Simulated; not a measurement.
Run report: CrCoPt$_{2}$, single-point calculation (part 1 of 2)

CrCoPt$_{2}$ (P4/mmm, 4 atoms in the cell), computed with DFT, LDA, PAW with the program's default frozen-core files, scalar-relativistic, spin-polarised.

The structure derives from an entry of the Crystallography Open Database. Its volume is 0.66 times that of the source entry. It belongs to a series of runs on one base structure; here: volume scaled by 0.66, start moments a quarter as large, PAW files.

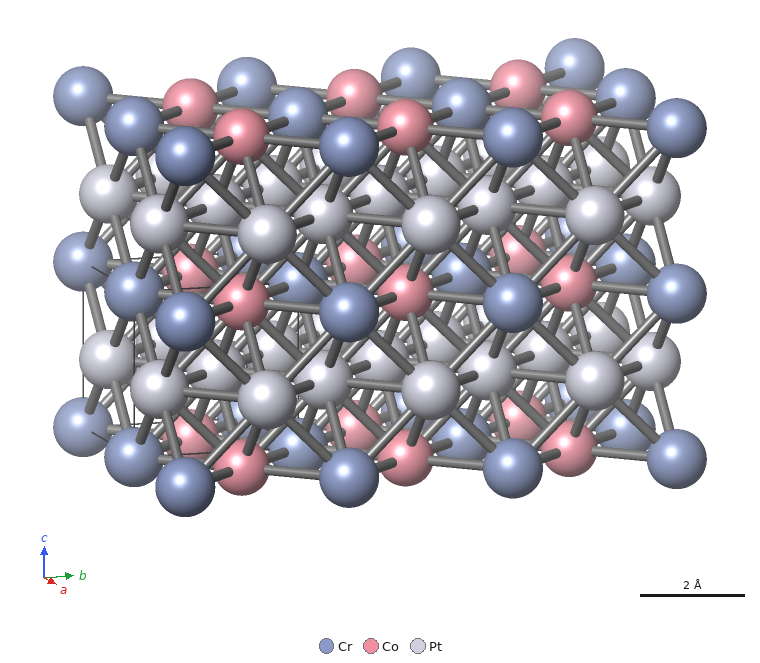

The input geometry (ball-and-stick view of the cell of the calculation, repeated 2 × 3 × 2, seen slightly off an axis). Near neighbours in the crystal (not all of them lie inside the picture): Cr has 4 Co at 2.35 Å and 8 Pt at 2.33 Å; Co has 4 Cr at 2.35 Å and 8 Pt at 2.33 Å; Pt has 4 Co at 2.33 Å, 4 Cr at 2.33 Å and 4 Pt at 2.35 Å.

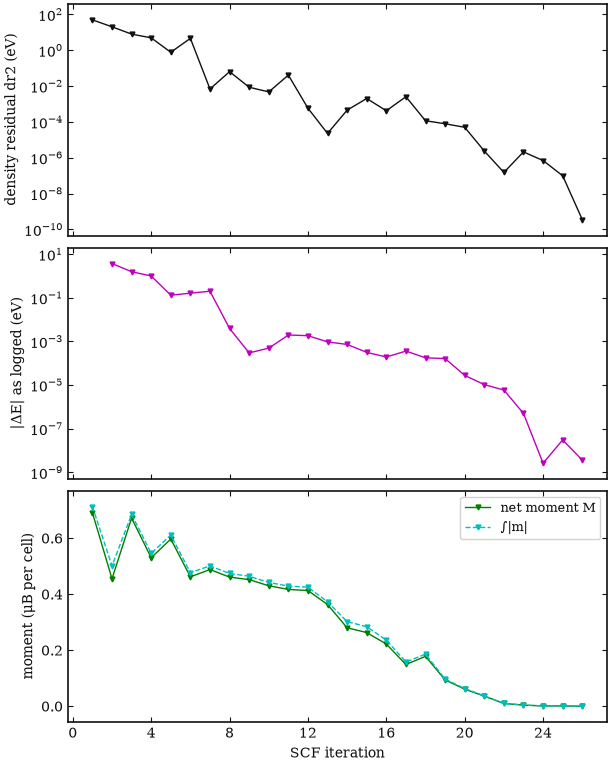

Convergence of the self-consistent field: density residual dr2, size of the energy change and magnetic moment against the SCF iteration. The residual falls unevenly and jumps up by a factor of two or more 7 times on the way down. The net moment goes from 0.7 to 0.0 μB per cell, and ∫|m| falls to zero.

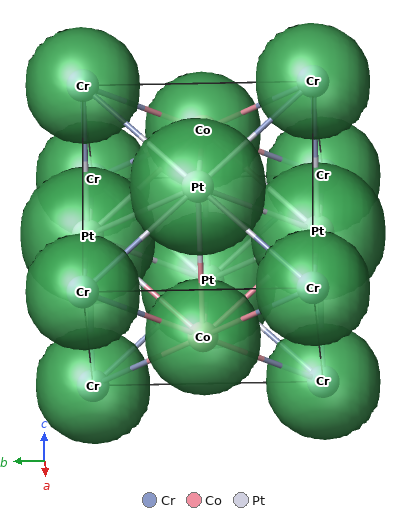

Isosurface of the valence charge density (pseudo) at 1 e/Å³ (green), seen at an oblique angle. Sticks mark near contacts. The outline is the cell set on symmetry axes. At this value the density breaks into separate islands; it holds about 80 % of the electrons treated as valence (semicore included). It is pinched off along the Cr–Pt (2.33 Å), Co–Pt (2.33 Å), Cr–Co (2.35 Å) and Pt–Pt (2.35 Å) contacts. On the grid the lowest density along these lines, outside the cores, is 0.65 e/Å³ (Cr–Pt, 2.33 Å), 0.65 e/Å³ (Co–Pt, 2.33 Å), 0.48 e/Å³ (Cr–Co, 2.35 Å) and 0.86 e/Å³ (Pt–Pt, 2.35 Å). The fields are those of the smooth PAW valence density.

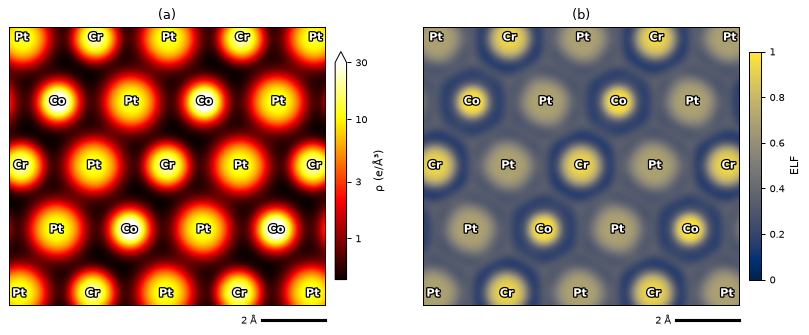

(a) valence electron density; (b) ELF on the (111) plane of the conventional cell. The section cuts through Cr, Co and Pt sites. Cr–Pt (2.33 Å): the density is about 0.7 e/Å³ at the midpoint; the ELF is about 0.30 at the midpoint (no shared electron pair). Co–Pt (2.33 Å): ρ at the midpoint is about 0.69 e/Å³; the ELF is about 0.30 at the midpoint (no localised pair between them). Cr–Co (2.35 Å): the density is about 0.48 e/Å³ at the midpoint; the ELF is about 0.25 at the midpoint; no shared electron pair. Pt–Pt (2.35 Å): ρ at the midpoint is about 0.86 e/Å³; the ELF is about 0.30 at the midpoint; no shared electron pair. Away from the nuclei the density in this plane falls to 0.45 e/Å³ at its lowest. The strong features right at Cr, Co and Pt lie inside the PAW spheres (semicore, d or f shells) and say nothing about bonding.

These pictures come from the run below.

Input
```yaml
crystal:
  lattice:
    - [3.3250458393, 0.0, 0.0]
    - [0.0, 3.3250458393, 0.0]
    - [0.0, 0.0, 3.2614877491]
  atoms:
    - { symbol: Cr, position: [0.0, 0.0, 0.0], spin: 0.75 }
    - { symbol: Co, position: [0.5, 0.5, 0.0], spin: 0.5 }
    - { symbol: Pt, position: [0.0, 0.5, 0.5] }
    - { symbol: Pt, position: [0.5, 0.0, 0.5] }
magnetization:
  spin_polarized: true
kpoints:
  mp_grid: { grid: [8, 8, 8] }
scf:
  occupations: { method: fermi_dirac, width: 0.05 }
  lower_state_search: "off"
hamiltonian:
  xc: lda
  pseudopotentials: { kind: paw }
output:
  forces: true
  stress: true
  eigenvalues: true
  write_density: true
  write_potential: true
  elf: true
  volumetric_format: npy
```

Launched with:
```bash
dft run input.yaml --threads 2 --pin off --max-ram 6144MiB --backend cpu --events-out ev --progress --plain --runs-dir out
```

Log
```
Engine: dft, aarch64-unknown-linux-gnu
Pseudopotentials: kind: paw
Pseudopotential: Cr, paw, valence charge 14, recommended cutoff 420 eV (normal), Cr.paw
Pseudopotential: Co, paw, valence charge 17, recommended cutoff 420 eV (normal), Co.paw
Pseudopotential: Pt, paw, valence charge 18, recommended cutoff 420 eV (normal), Pt.paw
Functional definition: SPW92
  exchange = slater_x
  correlation = pw_c
Crystal: 4 atoms, lattice volume = 36.059 Å³
Basis set: ecut = 420 eV, 723 PW (Γ)
Bands: 41, of which v1, the nominal top of the filled ones, is band 34 counted from 1 (33 counted from 0)
Symmetry: 16 space group operations
Space group: P4/mmm (ITA 123), of the structure as read, at distance tolerance 3.3e-5 Å
Magnetic group: BNS 123.339 (UNI 999), of the structure as read, at distance tolerance 3.3e-5 Å
k-points: 75 of 512
Non-local potential: Cr, projectors of the file, l = 0: 3, l = 1: 2, l = 2: 3, l = 3: 1
Non-local potential: Co, projectors of the file, l = 0: 3, l = 1: 2, l = 2: 3, l = 3: 1
Non-local potential: Pt, projectors of the file, l = 0: 3, l = 1: 2, l = 2: 2, l = 3: 1
PAW form: soft (Blöchl's): semilocal exchange-correlation on the pseudo side does not see the compensation charge
PAW frozen core: Cr, regenerated for the run's functional, and the local potential with it (the file was generated under x = pbe(κ = 0.804, μ = 0.2195149727645171), c = pbe(β = 0.06672455060314922))
PAW frozen core: Co, regenerated for the run's functional, and the local potential with it (the file was generated under x = pbe(κ = 0.804, μ = 0.2195149727645171), c = pbe(β = 0.06672455060314922))
PAW frozen core: Pt, regenerated for the run's functional, and the local potential with it (the file was generated under x = pbe(κ = 0.804, μ = 0.2195149727645171), c = pbe(β = 0.06672455060314922))
PAW one-centre angular grid: Cr, 590 points (default); XC on 64 Gauss nodes
PAW one-centre angular grid: Co, 590 points (default); XC on 64 Gauss nodes
PAW one-centre angular grid: Pt, 590 points (default); XC on 64 Gauss nodes
Initial density: superposition of atomic densities (chi_scale 0.1, normalization cell)
Starting moments: Σ|m| = 1.25 μB on 2 of 4 sites
Initial wavefunctions: pseudopotential atomic-orbital guess
Functional: x = slater, c = lda
```

Time and hardware: the run behind this (4 atoms in its input) took 16 s on 2 threads of Arm Neoverse V2, with a peak memory of 0.46 GiB. The host was shared, so the time is rough. The program was a development build.
